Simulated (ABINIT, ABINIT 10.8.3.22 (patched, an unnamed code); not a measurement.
# KF (Carobbiite): G0W0 with ABINIT, start to end

Wanted: ground state, empty states, screening and self-energy for KF (Carobbiite).

Main program and level: ABINIT 10.8.3.22 (patched build); LDA and many-body steps on it, plane waves.

## (1) The starting structure

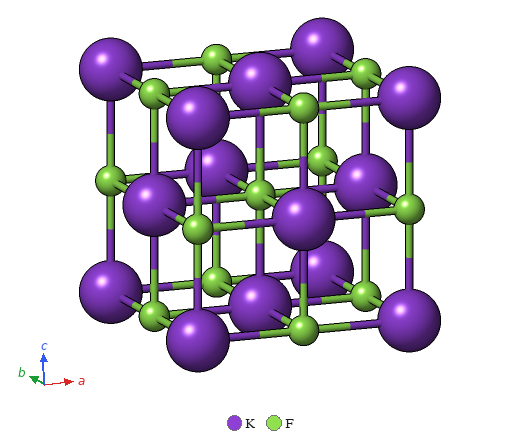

The cell as given, slightly off an axis (potassium purple, fluorine green). This picture shows the conventional cell, with its axes. Some periodic images of atoms are drawn too.

Structure file:

```cif
data_structure
_symmetry_space_group_name_H-M 'Fm-3m'
_symmetry_Int_Tables_number 225
_cell_length_a 5.3437
_cell_length_b 5.3437
_cell_length_c 5.3437
_cell_angle_alpha 90.000
_cell_angle_beta 90.000
_cell_angle_gamma 90.000
_cell_volume 152.59
loop_
_atom_site_label
_atom_site_type_symbol
_atom_site_symmetry_multiplicity
_atom_site_Wyckoff_symbol
_atom_site_fract_x
_atom_site_fract_y
_atom_site_fract_z
_atom_site_occupancy
K1 K 4 a 0.00000 0.00000 0.00000 1
F1 F 4 b 0.50000 0.00000 0.00000 1
```

The cell and positions come from the Crystallography Open Database and are kept as given unless a step says otherwise.

## (2) Ground state

This step: ABINIT 10.8.3.22 (patched build); DFT, LDA, plane waves, norm-conserving pseudopotentials.

The ground-state density comes first.

run.abi

```
acell 3*1.0 Angstrom
rprim 
  0.000000000000 2.671850000000 2.671850000000
  2.671850000000 0.000000000000 2.671850000000
  2.671850000000 2.671850000000 0.000000000000
ntypat 2
znucl 19 9
natom 2
typat 1 2
xred 
  0.000000000000 0.000000000000 0.000000000000
  0.500000000000 0.500000000000 0.500000000000
pp_dirpath "pseudos"
pseudos "K.upf, F.upf"
ecut 36
ngkpt 6 6 6
nshiftk 1
shiftk 0 0 0
kptopt 1
chksymbreak 0
nband 13
occopt 1
tolvrs 1e-10
nstep 60
prtwf 0
optforces 0
optstress 0
indata_prefix "in"
outdata_prefix "out"
tmpdata_prefix "tmp"
```

Launch:

```sh
> abinit run.abi > log
```

Numbers of over 12 decimals in the logs are rounded to 6 here.

The log of the run:

```text
.Version 10.8.3.22 of ABINIT. v10.8.2 released Aug 2026.

 Symmetries : space group Fm -3 m (#225); Bravais cF (face-center cubic)
================================================================================
 Values of the parameters that define the memory need of the present run
     intxc =       0    ionmov =       0      iscf =       7    lmnmax =       6
     lnmax =       6     mgfft =      40  mpssoang =       3    mqgrid =    3001
     natom =       2  nloc_mem =       1    nspden =       1   nspinor =       1
    nsppol =       1      nsym =      48    n1xccc =    2501    ntypat =       2
    occopt =       1   xclevel =       1
-    mband =          13        mffmem =           1         mkmem =          16
       mpw =        2671          nfft =       64000          nkpt =          16
================================================================================
  Rough estimation (10% accuracy) of disk space for files :
================================================================================

--------------------------------------------------------------------------------
------------- Echo of variables that govern the present computation ------------
--------------------------------------------------------------------------------
 -outvars: echo values of preprocessed input variables --------
            acell      1.8897261259E+00  1.8897261259E+00  1.8897261259E+00 Bohr

      chksymbreak           0
             ecut      3.60000000E+01 Hartree
-          fftalg         112

              ixc       -1012
              kpt      0.00000000E+00  0.00000000E+00  0.00000000E+00
                       1.66666667E-01  0.00000000E+00  0.00000000E+00
                       3.33333333E-01  0.00000000E+00  0.00000000E+00
                       5.00000000E-01  0.00000000E+00  0.00000000E+00
                       1.66666667E-01  1.66666667E-01  0.00000000E+00
                       3.33333333E-01  1.66666667E-01  0.00000000E+00
                       5.00000000E-01  1.66666667E-01  0.00000000E+00
                      -3.33333333E-01  1.66666667E-01  0.00000000E+00
                      -1.66666667E-01  1.66666667E-01  0.00000000E+00
   [... 5 further rows ...]
                      -3.33333333E-01  3.33333333E-01  1.66666667E-01
                      -3.33333333E-01  5.00000000E-01  1.66666667E-01
         kptrlatt        6    0    0      0    6    0      0    0    6
          kptrlen      4.28427351E+01
P           mkmem          16
            natom           2
            nband          13
            ngfft          40      40      40
             nkpt          16
            nstep          60
             nsym          48
           ntypat           2
              occ      2.000000  2.000000  2.000000  2.000000  2.000000  2.000000
                       2.000000  2.000000  0.000000  0.000000  0.000000  0.000000
                       0.000000
        optforces           0
        optstress           0
            prtwf           0
            rprim      0.0000000000E+00  2.6718500000E+00  2.6718500000E+00
[...]
spgroup         225

           tolvrs      1.00000000E-10

             xred      0.0000000000E+00  0.0000000000E+00  0.0000000000E+00
[...]
znucl       19.00000    9.00000

================================================================================

 chkinp: Checking input parameters for consistency.

================================================================================
== DATASET  1 ==================================================================
-   mpi_nproc: 1, omp_nthreads: -1 (-1 if OMP is not activated)

--- !DatasetInfo
iteration_state: {dtset: 1, }
dimensions: {natom: 2, nkpt: 16, mband: 13, nsppol: 1, nspinor: 1, nspden: 1, mpw: 2671, }
cutoff_energies: {ecut:  36.0, pawecutdg:  -1.0, }
electrons: {nelect:   1.60000000E+01, charge:   0.00000000E+00, occopt:   1.00000000E+00, tsmear:   1.00000000E-02, }

 Real(R)+Recip(G) space primitive vectors, cartesian coordinates (Bohr,Bohr^-1):
 R(1)=  0.0000000  5.0490647  5.0490647  G(1)= -0.0990282  0.0990282  0.0990282
 R(2)=  5.0490647  0.0000000  5.0490647  G(2)=  0.0990282 -0.0990282  0.0990282
 R(3)=  5.0490647  5.0490647  0.0000000  G(3)=  0.0990282  0.0990282 -0.0990282
 Unit cell volume ucvol=  2.5743217E+02 bohr^3
 Angles (23,13,12)=  6.00000000E+01  6.00000000E+01  6.00000000E+01 degrees

 getcut: wavevector=  0.0000  0.0000  0.0000  ngfft=  40  40  40
         ecut(hartree)=     36.000   => boxcut(ratio)=   2.07404

--- Pseudopotential description ------------------------------------------------
- K Generated using ONCVPSP code by D. R. Hamann
- 19.00000   9.00000  180309                  znucl, zion, pspdat
12 -1012 2 -1 2170                            pspcod,pspxc,lmax,lloc,mmax
     nproj     2     2     2
  pspatm : epsatm=    8.21740868
         --- l  ekb(1:nproj) -->
[...]
pspatm: atomic psp has been read  and splines computed

- F Generated using ONCVPSP code by D. R. Hamann
-  9.00000   7.00000  201202                  znucl, zion, pspdat
12 -1012 2 -1 824                             pspcod,pspxc,lmax,lloc,mmax
     nproj     2     2     1
  pspatm : epsatm=    4.94580260
         --- l  ekb(1:nproj) -->
[...]
1   -4.029087   -1.312559
             2   -2.364936
 pspatm: atomic psp has been read  and splines computed

   2.10611380E+02                                ecore*ucvol(ha*bohr**3)
--------------------------------------------------------------------------------

_setup2: Arith. and geom. avg. npw (full set) are    2654.523    2654.506

================================================================================

--- !BeginCycle
iteration_state: {dtset: 1, }
solver: {iscf: 7, nstep: 60, nline: 4, wfoptalg: 0, }
tolerances: {tolvrs: 1.00E-10, }

     iter   Etot(hartree)      deltaE(h)  residm     vres2
 ETOT  1  -54.518220455049    -5.452E+01 9.512E-02 4.004E+02
 ETOT  2  -54.494778304748     2.344E-02 7.408E-03 3.922E+02
 ETOT  3  -54.608614231348    -1.138E-01 4.070E-03 2.646E+01
 ETOT  4  -54.614311568290    -5.697E-03 1.980E-03 9.025E-02
 ETOT  5  -54.614335758939    -2.419E-05 1.034E-03 2.304E-03
 ETOT  6  -54.614336235273    -4.763E-07 3.258E-04 3.081E-04
 ETOT  7  -54.614336296003    -6.073E-08 3.096E-04 8.713E-07
 ETOT  8  -54.614336296043    -3.911E-11 2.011E-04 2.357E-07
 ETOT  9  -54.614336296081    -3.836E-11 2.309E-04 5.526E-11

 At SCF step    9       vres2   =  5.53E-11 < tolvrs=  1.00E-10 =>converged.

--- !ResultsGS
iteration_state: {dtset: 1, }
comment   : Summary of ground state results
lattice_vectors:
- [  0.0000000,   5.0490647,   5.0490647, ]
- [  5.0490647,   0.0000000,   5.0490647, ]
- [  5.0490647,   5.0490647,   0.0000000, ]
lattice_lengths: [   7.14046,    7.14046,    7.14046, ]
lattice_angles: [ 60.000,  60.000,  60.000, ] # degrees, (23, 13, 12)
lattice_volume:   2.5743217E+02
convergence: {deltae: -3.836E-11, res2:  5.526E-11, residm:  2.309E-04, diffor:  0.000E+00, }
etotal    :  -5.46143363E+01
entropy   :   0.00000000E+00
fermie    :  -1.12255201E-02
cartesian_stress_tensor: null
pressure_GPa: null
xred      :
- [  0.0000E+00,   0.0000E+00,   0.0000E+00,  K]
- [  5.0000E-01,   5.0000E-01,   5.0000E-01,  F]
cartesian_forces: null
force_length_stats: {min: null, max: null, mean: null, }

 Integrated electronic density in atomic spheres:
 ------------------------------------------------
 Atom  Sphere_radius  Integrated_density
    1        2.00000          6.92915763
    2        2.00000          6.98565705
================================================================================

 ----iterations are completed or convergence reached----

 Mean square residual over all n,k,spin=   27.907E-07; max=  23.089E-05
 reduced coordinates (array xred) for    2 atoms
       0.000000000000      0.000000000000      0.000000000000
       0.500000000000      0.500000000000      0.500000000000
 rms dE/dt=  0.0000E+00; max dE/dt=  0.0000E+00; dE/dt below (all hartree)
    1       0.000000000000      0.000000000000      0.000000000000
    2       0.000000000000      0.000000000000      0.000000000000

 cartesian coordinates (angstrom) at end:
    1      0.000000     0.000000     0.000000
    2      2.671850     2.671850     2.671850
 length scales=  1.889726125908  1.889726125908  1.889726125908 bohr
              =  1.000000000000  1.000000000000  1.000000000000 angstroms
 prteigrs : about to open file out_EIG
 Fermi (or HOMO) energy (hartree) =  -0.01123   Average Vxc (hartree)=  -0.33877
 Eigenvalues (hartree) for nkpt=  16  k points:
 kpt#   1, nband= 13, wtk=  0.00463, kpt=  0.0000  0.0000  0.0000 (reduced coord)
  -0.95408   -0.67957   -0.34519   -0.34519   -0.34519   -0.01123   -0.01123   -0.01123
   0.20271    0.37627    0.37627    0.37627    0.43854
 prteigrs : prtvol=0 or 1, do not print more k-points.

--- !EnergyTerms
iteration_state     : {dtset: 1, }
comment             : Components of total free energy in Hartree
kinetic             :  2.64061494464255E+01
hartree             :  1.40150605862757E+01
xc                  : -1.16604267874220E+01
Ewald energy        : -3.63106064938669E+01
psp_core            :  8.18123784226526E-01
local_psp           : -4.94807455888841E+01
non_local_psp       :  1.59810875716424E+00
total_energy        : -5.46143362960809E+01
total_energy_eV     : -1.48613179952056E+03
band_energy         : -5.51243988360575E+00

== END DATASET(S) ==============================================================
================================================================================

 -outvars: echo values of variables after computation  --------
           etotal     -5.4614336296E+01
            nband          13
             nkpt          16
          spgroup         225
 [... the other variables as echoed above ...]

 Calculation completed.
```

Run time: 10 s. Hardware: 1 MPI rank of Intel Xeon 6975P-C (Granite Rapids), shared host; peak memory 0.08 GiB.

Numbers from this step:

```yaml
total_energy: -1486.1318 eV
gap: 5.822 eV
k_of_the_valence_top: 0, 0, 0
k_of_the_conduction_bottom: 0, 0, 0
least_direct_gap: 5.822 eV
```

The gap is direct, at Γ.

(Part 1 of 3 ends here.)

[Paths, hosts, dates, memory and timing lines, banners, echoed tables and standing remarks are left out of the program output.]

[Logs are printed without paths, hosts, clocks, repeated set-up lines and the standing remarks that a program may print on its own settings, such as how far it seeks lower states.]

[Runs of the session that timed out or met a known fault of the program may be left out.]

[Hosts, paths, dates, database ids (printed as entryN), source tags and the programs' standing remarks are cut or masked in the printed files.]

[G0W0 gaps are taken among the corrected bands and points alone; a level outside them can change the order at an edge.]

[Where the unnamed code stands beside ABINIT at settings called matched, ABINIT's density can come from a denser mesh and the files from another edition; pairs whose starting gaps differed by over 0.03 eV were left out, so agreement reads better than it is.]
